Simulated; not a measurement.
# C₃H₉N: a spread of methods and bases

How do the results and run time of C₃H₉N respond when the settings are drawn wide?

Method: the settings change from run to run; program: unnamed code, Gaussian basis.

### 1 The relaxed structure

The geometry comes from an earlier relaxation with PBE0-D4 in a triple-zeta def2 set; it is a stationary point, not always the lowest conformer.

SMILES `CN(C)C`, 13 atoms, charge 0, spin multiplicity 1.

Atoms are counted from 1 here; the program's logs count them from 0.

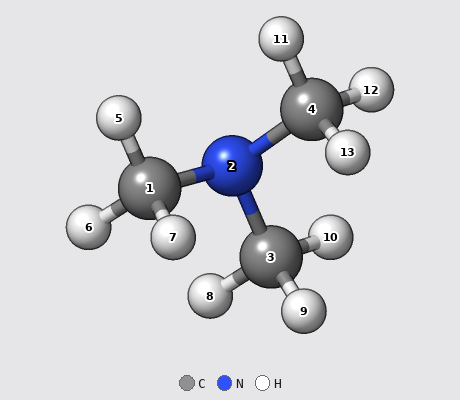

The geometry (carbon grey, nitrogen blue, hydrogen white); atoms are numbered from 1 in the order of the file.

### 2 BLYP/def2-mTZVP

Options: charge -1, multiplicity 2, the search for lower states set to off.

in.yaml reads:

```yaml
crystal:
  periodic: [false, false, false]
  atoms:
    - {symbol: C, position_ang: [-0.521754, 1.002373, -0.780636]}
    - {symbol: N, position_ang: [-0.421412, -0.038474, 0.212334]}
    - {symbol: C, position_ang: [0.542700, 0.295841, 1.231233]}
    - {symbol: C, position_ang: [-0.130492, -1.315889, -0.390176]}
    - {symbol: H, position_ang: [-1.296814, 0.750050, -1.508009]}
    - {symbol: H, position_ang: [-0.797202, 1.946280, -0.304590]}
    - {symbol: H, position_ang: [0.424329, 1.161967, -1.332041]}
    - {symbol: H, position_ang: [0.268165, 1.239184, 1.708927]}
    - {symbol: H, position_ang: [1.569395, 0.401875, 0.832175]}
    - {symbol: H, position_ang: [0.558514, -0.481429, 1.998732]}
    - {symbol: H, position_ang: [-0.905143, -1.570026, -1.117351]}
    - {symbol: H, position_ang: [-0.115389, -2.094513, 0.375963]}
    - {symbol: H, position_ang: [0.845304, -1.331939, -0.911863]}
basis:
  gaussian: {orbitals: def2-mTZVP}
total_charge: -1
magnetization: {spin_polarized: true, initial_magnetization: 1}
hamiltonian: {xc: {name: BLYP}}
scf: {lower_state_search: off}
output: {forces: true}
```

On the command line:

```sh
> dft run in.yaml --threads 4 --pin off --events-out ev --progress --plain --max-ram 10444MiB
```

Output, cut to the lines that bear on the results:

```text
Functional definition: BLYP
  name "BLYP"
  cite "Becke, Phys. Rev. A 38, 3098 (1988) doi:10.1103/PhysRevA.38.3098"
  cite "Lee, Yang & Parr, Phys. Rev. B 37, 785 (1988) doi:10.1103/PhysRevB.37.785"
[...]
1086 factors; their error is unknown
[...]
mean field -4743.76591356 eV, -174.3301818832 hartree, gradient 2.9e-6 eV, S^2 0.750620; 0 other end points of the search recorded, 0 dependent functions left out
[...]
reference -4743.76631147 eV, -174.3301965063 hartree; 18, 17 occupied and 85, 86 virtual orbitals, 1086 factors
Total energy: -4743.76631147 eV, -174.3301965063 hartree
Atom 0 at    -0.521754     1.002373    -0.780636 Å, force     0.056483     0.168063    -0.190531 eV/Å
Atom 1 at    -0.421412    -0.038474     0.212334 Å, force    -0.358883    -0.029982     0.178654 eV/Å
Atom 2 at     0.542700     0.295841     1.231233 Å, force     0.221941     0.058458     0.123118 eV/Å
Atom 3 at    -0.130492    -1.315889    -0.390176 Å, force     0.116956    -0.193030    -0.129961 eV/Å
Atom 4 at    -1.296814     0.750050    -1.508009 Å, force    -0.466943    -0.167732    -0.488174 eV/Å
Atom 5 at    -0.797202     1.946280    -0.304590 Å, force    -0.140771     0.613365     0.297632 eV/Å
Atom 6 at     0.424329     1.161967    -1.332041 Å, force     0.326369     0.111276    -0.246167 eV/Å
Atom 7 at     0.268165     1.239184     1.708927 Å, force    -0.145938     0.617766     0.286780 eV/Å
Atom 8 at     1.569395     0.401875     0.832175 Å, force     0.411524     0.054458    -0.086078 eV/Å
Atom 9 at     0.558514    -0.481429     1.998732 Å, force     0.043220    -0.506267     0.475871 eV/Å
Atom 10 at    -0.905143    -1.570026    -1.117351 Å, force    -0.468862    -0.155422    -0.491127 eV/Å
Atom 11 at    -0.115389    -2.094513     0.375963 Å, force     0.046776    -0.497598     0.484662 eV/Å
Atom 12 at     0.845304    -1.331939    -0.911863 Å, force     0.358128    -0.073355    -0.214680 eV/Å
Dipole moment:    -0.082385    -0.006812     0.040957 e Å
Checks for a lower state left out: stability, starts, cluster_reference, orbital_swaps, neighbouring_geometries, increment
```

Wall time 1.3 s (4 threads of Intel Xeon Platinum 8488C, shared host).

Largest force 0.697 eV/Å, ⟨S²⟩ 0.751.

### 3 B2PLYP/def2-TZVPD

Options: multiplicity 3, high accuracy.

in.yaml: that of step 2 with these lines changed.

```diff
@@ -17,7 +17,5 @@
 basis:
-  gaussian: {orbitals: def2-mTZVP}
-total_charge: -1
-magnetization: {spin_polarized: true, initial_magnetization: 1}
-hamiltonian: {xc: {name: BLYP}}
-scf: {lower_state_search: off}
-output: {forces: true}
+  gaussian: {orbitals: def2-TZVPD}
+magnetization: {spin_polarized: true, initial_magnetization: 2}
+hamiltonian: {xc: {name: B2PLYP}}
+accuracy: high
```

Launched as before.

Output, cut to the lines that bear on the results:

```text
Functional definition: B2PLYP
  name "B2PLYP"
  cite "Grimme, J. Chem. Phys. 124, 034108 (2006) doi:10.1063/1.2148954"
  cite "Becke, Phys. Rev. A 38, 3098 (1988) doi:10.1103/PhysRevA.38.3098"
  cite "Lee, Yang & Parr, Phys. Rev. B 37, 785 (1988) doi:10.1103/PhysRevB.37.785"
[...]
3882 factors; integrals over basis functions are off by at most 3.8e-9 eV
[...]
mean field -4732.88662712 eV, -173.9303754808 hartree, gradient 4.4e-8 eV, S^2 2.007671; 4 other end points of the search recorded, 0 dependent functions left out
4 core orbitals not correlated: weight in the atoms' cores, before any rotation towards them, 1.000 or more for the frozen orbitals, at most 0.000 for the correlated occupied ones
reference -4732.88665123 eV, -173.9303763670 hartree; 14, 12 occupied and 211, 213 virtual orbitals, 3882 factors
second order -23.41270299 eV of doubles, -0.00000000 eV of singles
Total energy: -4739.20808104 eV, -174.1626846277 hartree
```

Run time: 26 s. Hardware: 4 threads of Intel Xeon Platinum 8488C, shared host; peak memory 1.7 GiB.

⟨S²⟩ 2.008.

### 4 B3LYP5/def2-SVP

Options: the search for lower states set to off.

in.yaml: that of step 3 with these lines changed.

```diff
@@ -17,5 +17,5 @@
 basis:
-  gaussian: {orbitals: def2-TZVPD}
-magnetization: {spin_polarized: true, initial_magnetization: 2}
-hamiltonian: {xc: {name: B2PLYP}}
-accuracy: high
+  gaussian: {orbitals: def2-SVP}
+hamiltonian: {xc: {name: B3LYP5}}
+scf: {lower_state_search: off}
+output: {forces: true}
```

Launched as before.

Output, cut to the lines that bear on the results:

```text
Functional definition: B3LYP5
  name "B3LYP5"
  cite "Stephens, Devlin, Chabalowski & Frisch, J. Phys. Chem. 98, 11623 (1994) doi:10.1021/j100096a001"
  cite "Becke, Phys. Rev. A 38, 3098 (1988) doi:10.1103/PhysRevA.38.3098"
  cite "Lee, Yang & Parr, Phys. Rev. B 37, 785 (1988) doi:10.1103/PhysRevB.37.785"
  cite "Vosko, Wilk & Nusair, Can. J. Phys. 58, 1200 (1980) doi:10.1139/p80-159"
[...]
1046 factors; integrals over basis functions are off by at most 1.5e-3 eV
[...]
mean field -4740.78950578 eV, -174.2208009147 hartree, gradient 3.8e-6 eV, S^2 0.000000; 0 other end points of the search recorded, 0 dependent functions left out
[...]
reference -4740.78971717 eV, -174.2208086833 hartree; 17, 17 occupied and 84, 84 virtual orbitals, 1046 factors
Total energy: -4740.78971717 eV, -174.2208086833 hartree
[...]
Atom 5 at    -0.797202     1.946280    -0.304590 Å, force    -0.085259     0.313754     0.097796 eV/Å
Atom 6 at     0.424329     1.161967    -1.332041 Å, force     0.255186     0.083836    -0.189324 eV/Å
Atom 7 at     0.268165     1.239184     1.708927 Å, force    -0.041855     0.284916     0.179808 eV/Å
Atom 8 at     1.569395     0.401875     0.832175 Å, force     0.318282     0.041851    -0.070142 eV/Å
Atom 9 at     0.558514    -0.481429     1.998732 Å, force     0.041644    -0.210395     0.263203 eV/Å
Atom 10 at    -0.905143    -1.570026    -1.117351 Å, force    -0.213153    -0.125156    -0.232766 eV/Å
Atom 11 at    -0.115389    -2.094513     0.375963 Å, force     0.014197    -0.276049     0.197213 eV/Å
Atom 12 at     0.845304    -1.331939    -0.911863 Å, force     0.278454    -0.053473    -0.166077 eV/Å
Dipole moment:     0.084894     0.007183    -0.042394 e Å
Checks for a lower state left out: stability, starts, cluster_reference, orbital_swaps, neighbouring_geometries, increment
```

Wall time 1.1 s (4 threads of Intel Xeon Platinum 8488C, shared host).

Largest force 0.340 eV/Å, dipole 0.46 D.

### 5 wB97X/aug-cc-pVTZ

Options: charge -1, multiplicity 2, density fitting with def2-universal-jkfit, relativity set to none.

in.yaml: that of step 4 with these lines changed.

```diff
@@ -17,5 +17,6 @@
 basis:
-  gaussian: {orbitals: def2-SVP}
-hamiltonian: {xc: {name: B3LYP5}}
-scf: {lower_state_search: off}
+  gaussian: {orbitals: aug-cc-pVTZ, fitting: {mean_field: def2-universal-jkfit}}
+total_charge: -1
+magnetization: {spin_polarized: true, initial_magnetization: 1}
+hamiltonian: {xc: {name: wB97X}, pseudopotentials: {relativity: none}}
 output: {forces: true}
```

The command is unchanged.

Output, cut to the lines that bear on the results:

```text
Functional definition: wB97X
  name "wB97X"
  cite "Chai & Head-Gordon, J. Chem. Phys. 128, 084106 (2008) doi:10.1063/1.2834918"
  cite "Becke, J. Chem. Phys. 107, 8554 (1997) doi:10.1063/1.475007"
[...]
  # The coefficients of nought are those of the uniform gas.
[...]
      + exact_x_lr(omega)
[...]
      + integral(e_c_pw_opposite_spin*poly(b97_u_opposite, 1, cos1, cos2, cos3, cos4))
464 factors; integrals over basis functions are off by at most 9.3e-1 eV
464 factors; integrals over basis functions are off by at most 2.8e-4 eV
[...]
mean field -4747.44675629 eV, -174.4654503586 hartree, gradient 4.0e-6 eV, S^2 0.750315; 6 other end points of the search recorded, 0 dependent functions left out
[...]
reference -4747.44676111 eV, -174.4654505356 hartree; 18, 17 occupied and 373, 374 virtual orbitals, 464 factors
Total energy: -4747.44676111 eV, -174.4654505356 hartree
[...]
Atom 3 at    -0.130492    -1.315889    -0.390176 Å, force     0.214571    -0.183481    -0.177668 eV/Å
Atom 4 at    -1.296814     0.750050    -1.508009 Å, force     0.011257    -0.007306     0.010014 eV/Å
Atom 5 at    -0.797202     1.946280    -0.304590 Å, force     0.008372    -0.014068     0.003205 eV/Å
Atom 6 at     0.424329     1.161967    -1.332041 Å, force    -0.122322    -0.008737     0.059405 eV/Å
Atom 7 at     0.268165     1.239184     1.708927 Å, force    -0.001015    -0.007821    -0.014843 eV/Å
Atom 8 at     1.569395     0.401875     0.832175 Å, force    -0.120587    -0.009752     0.062374 eV/Å
Atom 9 at     0.558514    -0.481429     1.998732 Å, force    -0.002849     0.001860    -0.016306 eV/Å
Atom 10 at    -0.905143    -1.570026    -1.117351 Å, force     0.007815     0.013364     0.006474 eV/Å
Atom 11 at    -0.115389    -2.094513     0.375963 Å, force     0.003167     0.016274    -0.001752 eV/Å
Atom 12 at     0.845304    -1.331939    -0.911863 Å, force    -0.121634    -0.012109     0.059860 eV/Å
Dipole moment:    -3.161825    -0.270356     1.581359 e Å
```

Wall time 1.9 min (4 threads of Intel Xeon Platinum 8488C, shared host); peak memory 1.6 GiB.

Largest force 0.392 eV/Å, ⟨S²⟩ 0.750.

### 6 SVWN5/x2c-TZVPPall

Set apart from the defaults: a point charge of 0.50 e beside it.

in.yaml: that of step 5 with these lines changed.

```diff
@@ -17,6 +17,3 @@
 basis:
-  gaussian: {orbitals: aug-cc-pVTZ, fitting: {mean_field: def2-universal-jkfit}}
-total_charge: -1
-magnetization: {spin_polarized: true, initial_magnetization: 1}
-hamiltonian: {xc: {name: wB97X}, pseudopotentials: {relativity: none}}
-output: {forces: true}
+  gaussian: {orbitals: x2c-TZVPPall, point_charges: [{charge: 0.50, position_ang: [4.216, -0.982, 0.408]}]}
+hamiltonian: {xc: {name: SVWN5}}
```

The command is unchanged.

Output:

```text
Functional definition: SVWN5
  name "SVWN5"
  cite "Dirac, Proc. Camb. Phil. Soc. 26, 376 (1930) doi:10.1017/S0305004100016108"
  cite "Slater, Phys. Rev. 81, 385 (1951) doi:10.1103/PhysRev.81.385"
  cite "Vosko, Wilk & Nusair, Can. J. Phys. 58, 1200 (1980) doi:10.1139/p80-159"
  exchange = slater_x
  correlation = vwn5_c
1226 factors; their error is unknown
mean field evaluation 1: about -4691.0748 eV, gradient 8.5e1 eV
mean field evaluation 2: about -4635.5158 eV, gradient 1.6e2 eV
mean field evaluation 4: about -4707.8424 eV, gradient 1.3e1 eV
mean field evaluation 8: about -4708.1400 eV, gradient 2.1e-1 eV
mean field evaluation 16: about -4708.1080 eV, gradient 6.2e-4 eV
mean field -4708.10801786 eV, -173.0197783862 hartree, gradient 3.9e-5 eV, S^2 0.000000; 0 other end points of the search recorded, 0 dependent functions left out
reference -4708.10805595 eV, -173.0197797860 hartree; 17, 17 occupied and 233, 233 virtual orbitals, 1226 factors
Total energy: -4708.10805595 eV, -173.0197797860 hartree
Relativity: scalar
```

Wall time 1.5 s (4 threads of Intel Xeon Platinum 8488C, shared host); peak memory 0.29 GiB.

(Continued in part 2 of 2.)
